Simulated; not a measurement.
# How the atoms sit in WS₂

Tungstenite (WS₂), trigonal, space group R3m (No. 160), a = 3.131 Å and c = 17.903 Å. This is the relaxed structure, by PBEsol with D4 dispersion.

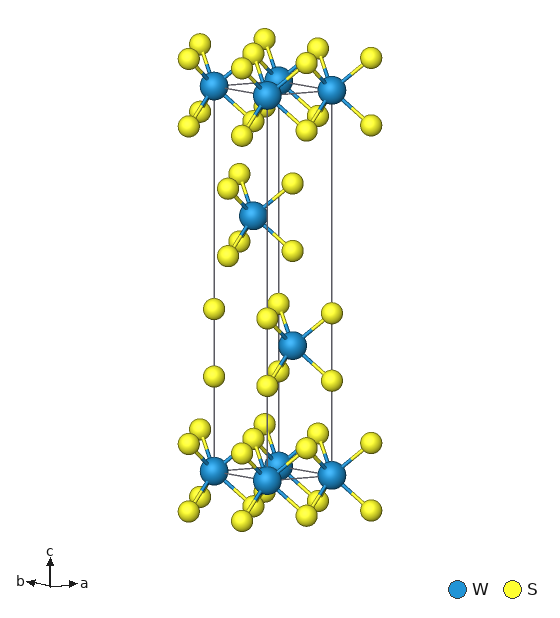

The frame is the conventional cell. Atoms beyond the cell are drawn where they complete the neighbours of those inside.

Around each W lie six S, at the corners of a trigonal prism, 2.39 Å away. The WS₆ trigonal prisms share edges with one another. Each S is bound to three W. The bonds drawn link the atoms into layers; none run from one layer to the next.

The conventional cell holds 3 formula units in 152.0 Å³, which makes a density of 8.13 g/cm³.

Measured cost: 20 s on 2 threads of AMD EPYC 9R45 (Zen 5), shared host (cell relaxation, PBEsol+D4, WS2, 3 atoms, k-mesh 12×12×12, cutoff 420 eV).
